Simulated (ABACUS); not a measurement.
# Band-structure run of Ni

- system: Ni (Fm-3m, 1 atom in the cell)
- method: Kohn-Sham DFT of a periodic cell, PBE, PseudoDojo NC SR 0.5 PBE stringent, spin-polarised (ABACUS 3.10.1)

The structure derives from a Materials Project entry. It belongs to a series of runs on one base structure; here: bands on the converged density.

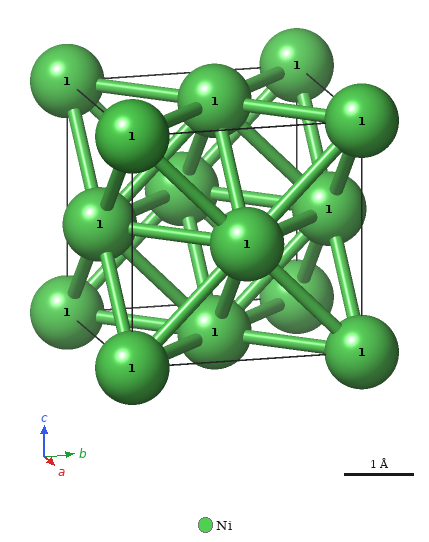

**Figure 1.** The structure as given in the input (ball-and-stick view of the cell 4 times as large as that of the calculation, set on its symmetry axes, seen slightly off an axis; atoms are numbered from 1 in the order of the input).

Input file
```
INPUT_PARAMETERS
suffix              Ni
calculation         nscf
basis_type          lcao
pseudo_dir          ./
orbital_dir         ./
symmetry            -1
dft_functional      pbe
ecutwfc             105.0
pseudo_rcut         10
nspin               2
nbands              20
ks_solver           genelpa
smearing_method     fd
smearing_sigma      0.00367493
scf_thr             1e-07
scf_nmax            100
mixing_type         broyden
mixing_beta         0.4
init_chg            file
out_band            1
```

File STRU
```
ATOMIC_SPECIES
Ni 58.6934 Ni.upf

NUMERICAL_ORBITAL
Ni_confined-atom_7au_3s2p2d1f.orb

LATTICE_CONSTANT
1.8897261246

LATTICE_VECTORS
0.0000000000 1.7375729330 1.7375729330
1.7375729330 0.0000000000 1.7375729330
1.7375729330 1.7375729330 0.0000000000

ATOMIC_POSITIONS
Direct

Ni
0.0
1
0.0000000000 0.0000000000 0.0000000000 1 1 1 mag 1
```

File KPT
```
K_POINTS
12
Line
0.00000000 0.00000000 0.00000000 10 // G
0.50000000 0.00000000 0.50000000 10 // X
0.50000000 0.25000000 0.75000000 10 // W
0.37500000 0.37500000 0.75000000 10 // K
0.00000000 0.00000000 0.00000000 10 // G
0.50000000 0.50000000 0.50000000 10 // L
0.62500000 0.25000000 0.62500000 10 // U
0.50000000 0.25000000 0.75000000 10 // W
0.50000000 0.50000000 0.50000000 10 // L
0.37500000 0.37500000 0.75000000 1 // K
0.62500000 0.25000000 0.62500000 10 // U
0.50000000 0.00000000 0.50000000 1 // X
```

Launched with:
```bash
OMP_NUM_THREADS=1 mpirun -np 4 abacus > log
```

The program's output
```
ABACUS v3.10.1

               Atomic-orbital Based Ab-initio Computation at UStc

 ------------------------------------------------------------------------------------

 READING GENERAL INFORMATION
                           global_out_dir = OUT.Ni/
                           global_in_card = INPUT
                               pseudo_dir = ./
                              orbital_dir = ./
                                    DSIZE = 4
                                    GSIZE = 1

 READING UNITCELL INFORMATION
                                    ntype = 1
                  lattice constant (Bohr) = 1.88973
              lattice constant (Angstrom) = 1

 READING ATOM TYPE 1
                               atom label = Ni
                      L=0, number of zeta = 3
                      L=1, number of zeta = 2
                      L=2, number of zeta = 2
                      L=3, number of zeta = 1
             number of atom for this type = 1
               magnetization of element 1 = 1

                        TOTAL ATOM NUMBER = 1
DIRECT COORDINATES
    atom                   x                   y                   z     mag                  vx                  vy                  vz
taud_Ni1            0.0000000000        0.0000000000        0.0000000000  1.0000        0.0000000000        0.0000000000        0.0000000000

                          Volume (Bohr^3) = 70.8037
                             Volume (A^3) = 10.492

 Lattice vectors: (Cartesian coordinate: in unit of a_0)
                   +0            +1.73757            +1.73757
             +1.73757                  +0            +1.73757
             +1.73757            +1.73757                  +0
 Reciprocal vectors: (Cartesian coordinate: in unit of 2 pi/a_0)
            -0.287758           +0.287758           +0.287758
            +0.287758           -0.287758           +0.287758
            +0.287758           +0.287758           -0.287758
 The esolver type has been set to : ksdft_lcao

                PAO radial cut off (Bohr) = 10

 Read in pseudopotential file is Ni.upf
                     pseudopotential type = NC
          exchange-correlation functional = PBE
                 nonlocal core correction = 1
                        valence electrons = 18
                                     lmax = 2
                           number of zeta = 4
                     number of projectors = 6
                           L of projector = 0
                           L of projector = 0
                           L of projector = 1
                           L of projector = 1
                           L of projector = 2
                           L of projector = 2
     initial pseudo atomic orbital number = 10
 The readin total magnetization is 1

 SETUP THE ELECTRONS NUMBER
            electron number of element Ni = 18
      total electron number of element Ni = 18
            AUTOSET number of electrons:  = 18
                           occupied bands = 9
                                   NLOCAL = 26
                                   NBANDS = 20
                                   NBANDS = 20
                                   NLOCAL = 26

%%%%%%%%%%%%%%%%%%%%%%%%%%%%%%%%%%%%%%%%%%%%%%%%%%%%%%%%%%%%%%%%%%%%%%%%%%%%%%%%%%%%%%%%%%%%%%%%%%%%%%%%%%
 Warning: the number of valence electrons in pseudopotential > 10 for Ni: [Ar] 3d8 4s2
 Pseudopotentials with additional electrons can yield (more) accurate outcomes, but may be less efficient.
 If you're confident that your chosen pseudopotential is appropriate, you can safely ignore this warning.
%%%%%%%%%%%%%%%%%%%%%%%%%%%%%%%%%%%%%%%%%%%%%%%%%%%%%%%%%%%%%%%%%%%%%%%%%%%%%%%%%%%%%%%%%%%%%%%%%%%%%%%%%%

 SETUP THE PLANE WAVE BASIS
 energy cutoff for charge/potential (unit:Ry) = 420
            fft grid for charge/potential = [ 32, 32, 32 ]
                        fft grid division = [ 4, 4, 4 ]
        big fft grid for charge/potential = [ 8, 8, 8 ]
                                     nbxx = 128
                                     nrxx = 8192

 SETUP PLANE WAVES FOR CHARGE/POTENTIAL
                    number of plane waves = 10177
                         number of sticks = 625

 PARALLEL PW FOR CHARGE/POTENTIAL
     PROC   COLUMNS(POT)             PW
        1            156           2544
        2            156           2544
        3            156           2544
        4            157           2545
 --------------- sum -------------------
        4            625          10177
                            number of |g| = 153
                                  max |g| = 37.7589
                                  min |g| = 0.248413

----------- Double Check Mixing Parameters Begin ------------
mixing_type: broyden
mixing_beta: 0.4
mixing_gg0: 1
mixing_gg0_min: 0.1
mixing_beta_mag: 1.6
mixing_gg0_mag: 0
mixing_ndim: 8
----------- Double Check Mixing Parameters End ------------

 SETUP K-POINTS
                                    nspin = 2
                                   nkstot = 102
K-POINTS DIRECT COORDINATES
 KPOINTS    DIRECT_X    DIRECT_Y    DIRECT_Z  WEIGHT
       1  0.00000000  0.00000000  0.00000000  1.0000
       2  0.05000000  0.00000000  0.05000000  1.0000
       3  0.10000000  0.00000000  0.10000000  1.0000
       4  0.15000000  0.00000000  0.15000000  1.0000
       5  0.20000000  0.00000000  0.20000000  1.0000
       6  0.25000000  0.00000000  0.25000000  1.0000
       7  0.30000000  0.00000000  0.30000000  1.0000
       8  0.35000000  0.00000000  0.35000000  1.0000
       9  0.40000000  0.00000000  0.40000000  1.0000
      10  0.45000000  0.00000000  0.45000000  1.0000
      11  0.50000000  0.00000000  0.50000000  1.0000
      12  0.50000000  0.02500000  0.52500000  1.0000
      13  0.50000000  0.05000000  0.55000000  1.0000
      14  0.50000000  0.07500000  0.57500000  1.0000
      15  0.50000000  0.10000000  0.60000000  1.0000
      16  0.50000000  0.12500000  0.62500000  1.0000
      17  0.50000000  0.15000000  0.65000000  1.0000
      18  0.50000000  0.17500000  0.67500000  1.0000
      19  0.50000000  0.20000000  0.70000000  1.0000
      20  0.50000000  0.22500000  0.72500000  1.0000
      21  0.50000000  0.25000000  0.75000000  1.0000
      22  0.48750000  0.26250000  0.75000000  1.0000
      23  0.47500000  0.27500000  0.75000000  1.0000
      24  0.46250000  0.28750000  0.75000000  1.0000
      25  0.45000000  0.30000000  0.75000000  1.0000
      26  0.43750000  0.31250000  0.75000000  1.0000
      27  0.42500000  0.32500000  0.75000000  1.0000
      28  0.41250000  0.33750000  0.75000000  1.0000
      29  0.40000000  0.35000000  0.75000000  1.0000
      30  0.38750000  0.36250000  0.75000000  1.0000
[... 72 further k points ...]

           k-point number in this process = 102
       minimum distributed K point number = 102
                             nks(nspin=2) = 204
                          nkstot(nspin=2) = 204

[... K-POINTS CARTESIAN COORDINATES: 204 rows ...]

[... K-POINTS DIRECT COORDINATES: 204 rows ...]

 SETUP PLANE WAVES FOR WAVE FUNCTIONS
     energy cutoff for wavefunc (unit:Ry) = 105
              fft grid for wave functions = [ 32, 32, 32 ]
                    number of plane waves = 1759
                         number of sticks = 199

 PARALLEL PW FOR WAVE FUNCTIONS
     PROC   COLUMNS(POT)             PW
        1             49            440
        2             50            439
        3             50            440
        4             50            440
 --------------- sum -------------------
        4            199           1759

 SET NONLOCAL PSEUDOPOTENTIAL PROJECTORS
 max number of nonlocal projetors among all species is 6

 -------------------------------------------
 NONSELF-CONSISTENT
 -------------------------------------------

 SETUP SEARCHING RADIUS FOR PROGRAM TO SEARCH ADJACENT ATOMS
                  longest orb rcut (Bohr) = 7
   longest nonlocal projector rcut (Bohr) = 1.58
                     search radius (Bohr) = 17.2
              searching radius is (Bohr)) = 17.2
         searching radius unit is (Bohr)) = 1.89
                         PeriodicBoundary = 1
                        Radius(unit:lat0) = 9.08
                                   glayer = [ 6, 6, 6 ]
                             glayer_minus = [ 5, 5, 5 ]

Find the coordinate range of the input atom(unit:lat0).
                                  min_tau = [ -17.4, -17.4, -17.4 ]
                                  max_tau = [ 17.4, 17.4, 17.4 ]
                                BoxNumber = [ 11, 11, 11 ]

 SETUP EXTENDED REAL SPACE GRID FOR GRID INTEGRATION
                          real space grid = [ 32, 32, 32 ]
                 big cell numbers in grid = [ 8, 8, 8 ]
             meshcell numbers in big cell = [ 4, 4, 4 ]
                        extended fft grid = [ 15, 15, 15 ]
                dimension of extened grid = [ 39, 39, 39 ]
                            UnitCellTotal = 125
              Atom number in sub-FFT-grid = 1
    Local orbitals number in sub-FFT-grid = 26
                                ParaV.nnr = 42081
                                 init_chg = file
 try to read charge from file
 Read in the charge density: OUT.Ni//Ni-CHARGE-DENSITY.restart

 LCAO ALGORITHM --------------- ION=   1  ELEC=   1--------------------------------
[... levels at 204 k points of this process ...]

          total magnetism (Bohr mag/cell) = 0.683509
       absolute magnetism (Bohr mag/cell) = 0.776982
                        nelec for spin up = 9.34175
                      nelec for spin down = 8.65825

 Density error is 0.00000000000
----------------------------------------------------------
     Energy           Rydberg                 eV
----------------------------------------------------------
 E_KohnSham     -338.3382599536      -4603.3281867745
 E_KS(sigma->0) -338.3375924909      -4603.3191054784
 E_Harris       -338.3382599536      -4603.3281867745
 E_band         -19.4814077951       -265.0581510744
 E_one_elec     -162.1427168785      -2206.0648387478
 E_Hartree      93.7689714540        1275.7923073733
 E_xc           -43.7596484880       -595.3805619144
 E_Ewald        -226.2035311157      -3077.6569308932
 E_entropy(-TS) -0.0013349254        -0.0181625923
 E_descf        0.0000000000         0.0000000000
 E_exx          0.0000000000         0.0000000000
 E_Fermi        1.4354805414         19.5307147317
----------------------------------------------------------

 charge density convergence is achieved
 final etot is -4603.3281868 eV
 EFERMI = 19.530714732 eV

 STATE ENERGY(eV) AND OCCUPATIONS    NSPIN == 2
SPIN UP :
 1/102 kpoint (Cartesian) = 0.0000 0.0000 0.0000 (308 pws)
       1       -84.4658     0.00980392
       2       -44.7225     0.00980392
       3       -44.7225     0.00980392
       4       -44.7225     0.00980392
       5        9.95705     0.00980392
       6        16.6990     0.00980392
       7        16.6990     0.00980392
       8        16.6990     0.00980392
       9        17.9596     0.00980392
      10        17.9596     0.00980392
      11        43.9724        0.00000
      12        48.0056        0.00000
      13        48.0056        0.00000
      14        48.0056        0.00000
      15        51.5112        0.00000
      16        51.5112        0.00000
      17        51.5112        0.00000
      18        62.5281        0.00000
      19        62.5281        0.00000
      20        62.5281        0.00000

 2/102 kpoint (Cartesian) = 0.0000 0.028776 0.0000 (315 pws)
       1       -84.4646     0.00980392
       2       -44.7284     0.00980392
       3       -44.7247     0.00980392
       4       -44.7247     0.00980392
       5        10.0917     0.00980392
       6        16.6488     0.00980392
       7        16.7373     0.00980392
       8        16.7373     0.00980392
       9        17.9134     0.00980392
      10        17.9773     0.00980392
      11        43.5914        0.00000
      12        46.7719        0.00000
      13        46.7719        0.00000
      14        47.5153        0.00000
      15        52.2810        0.00000
      16        52.8247        0.00000
      17        52.8247        0.00000
      18        58.7421        0.00000
      19        62.8609        0.00000
      20        62.8609        0.00000

 3/102 kpoint (Cartesian) = 0.0000 0.057552 0.0000 (317 pws)
       1       -84.4608     0.00980392
       2       -44.7457     0.00980392
       3       -44.7313     0.00980392
       4       -44.7313     0.00980392
       5        10.4898     0.00980392
       6        16.5044     0.00980392
       7        16.8509     0.00980392
       8        16.8509     0.00980392
       9        17.7826     0.00980392
      10        18.0287     0.00980392
      11        42.7644        0.00000
      12        44.7250        0.00000
      13        44.7250        0.00000
      14        46.2625        0.00000
      15        54.2781        0.00000
      16        54.3322        0.00000
      17        55.1261        0.00000
      18        55.1261        0.00000
      19        63.8220        0.00000
      20        63.8220        0.00000

 4/102 kpoint (Cartesian) = 0.0000 0.086327 0.0000 (320 pws)
       1       -84.4551     0.00980392
       2       -44.7723     0.00980392
       3       -44.7416     0.00980392
       4       -44.7416     0.00980392
       5        11.1315     0.00980392
       6        16.2835     0.00980392
       7        17.0360     0.00980392
       8        17.0360     0.00980392
       9        17.5941     0.00980392
      10        18.1095     0.00980392
      11        41.8926        0.00000
      12        42.6760        0.00000
      13        42.6760        0.00000
      14        44.5436        0.00000
      15        50.6252        0.00000
      16        57.1133        0.00000
      17        57.6721        0.00000
      18        57.6721        0.00000
      19        64.6405        0.00000
      20        65.3070        0.00000

 5/102 kpoint (Cartesian) = 0.0000 0.11510 0.0000 (318 pws)
       1       -84.4478     0.00980392
       2       -44.8056     0.00980392
       3       -44.7546     0.00980392
       4       -44.7546     0.00980392
       5        11.9726     0.00980392
       6        16.0120     0.00980392
       7        17.2848     0.00980392
       8        17.2848     0.00980392
       9        17.4029     0.00980392
      10        18.2122     0.00980392
      11        40.7558        0.00000
      12        40.7558        0.00000
      13        41.1399        0.00000
      14        42.4178        0.00000
      15        47.8213        0.00000
      16        60.4700        0.00000
      17        60.4700        0.00000
      18        60.6416        0.00000
      19        64.7860        0.00000
      20        67.1860        0.00000

 6/102 kpoint (Cartesian) = 0.0000 0.14388 0.0000 (314 pws)
       1       -84.4397     0.00980392
       2       -44.8422     0.00980392
       3       -44.7689     0.00980392
       4       -44.7689     0.00980392
       5        12.9150     0.00980392
       6        15.7193     0.00980392
       7        17.3202     0.00980392
       8        17.5837     0.00980392
       9        17.5837     0.00980392
      10        18.3275     0.00980392
      11        39.0098        0.00000
      12        39.0098        0.00000
      13        39.8789        0.00000
      14        40.5439        0.00000
      15        45.9670        0.00000
      16        63.6491        0.00000
      17        63.6491        0.00000
      18        64.8434        0.00000
      19        65.0555        0.00000
      20        69.3711        0.00000

[... levels at 198 further k points ...]

 --------------------------------------------
 !FINAL_ETOT_IS -4603.328186774508 eV
 --------------------------------------------

 Output bands in file: OUT.Ni/BANDS_1.dat

 Output bands in file: OUT.Ni/BANDS_2.dat
```

Standard output
```
ABACUS v3.10.1

               Atomic-orbital Based Ab-initio Computation at UStc

%%%%%%%%%%%%%%%%%%%%%%%%%%%%%%%%%%%%%%%%%%%%%%%%%%%%%%%%%%%%%%%%%%%%%%%%%%%%%%%%%%%%%%%%%%%%%%%%%%%%%%%%%
 Warning: the number of valence electrons in pseudopotential > 10 for Ni: [Ar] 3d8 4s2
 Pseudopotentials with additional electrons can yield (more) accurate outcomes, but may be less efficient.
 If you're confident that your chosen pseudopotential is appropriate, you can safely ignore this warning.
%%%%%%%%%%%%%%%%%%%%%%%%%%%%%%%%%%%%%%%%%%%%%%%%%%%%%%%%%%%%%%%%%%%%%%%%%%%%%%%%%%%%%%%%%%%%%%%%%%%%%%%%%

 UNIFORM GRID DIM        : 32 * 32 * 32
 UNIFORM GRID DIM(BIG)   : 8 * 8 * 8
 ---------------------------------------------------------
 ---------------------------------------------------------
 SPIN    KPOINTS         PROCESSORS  THREADS     NBASE
 2       204             4           4           26
 ---------------------------------------------------------
 Use Systematically Improvable Atomic bases
 ---------------------------------------------------------
 ELEMENT ORBITALS        NBASE       NATOM       XC
 Ni      3s2p2d1f-7au    26          1
 ---------------------------------------------------------
 Initial plane wave basis and FFT box
 ---------------------------------------------------------
 -------------------------------------------
 NONSELF-CONSISTENT :
 -------------------------------------------
 START CHARGE      : file
 ITER      TMAG       AMAG        ETOT/eV          EDIFF/eV         DRHO     TIME/s
 GE1      6.84e-01   7.77e-01  -4.60332819e+03   0.00000000e+00   0.0000e+00   0.81
```

Key numbers

- outcome: converged
- space group (tolerance 0.01 Å): Fm-3m (225)
- electrons treated: 18
- Fermi energy of the self-consistent step: 19.327 eV
- net moment of the cell: 0.68 μB
- integrated absolute moment: 0.78 μB
- hardware: 4 threads of Intel Xeon (Sapphire Rapids), 16 GiB of memory available, shared host
- wall time: 1.1 s (CPU time 4.3 s)
- peak memory: 0.4 GiB

Points of doubt noted for this run: home made orbitals.
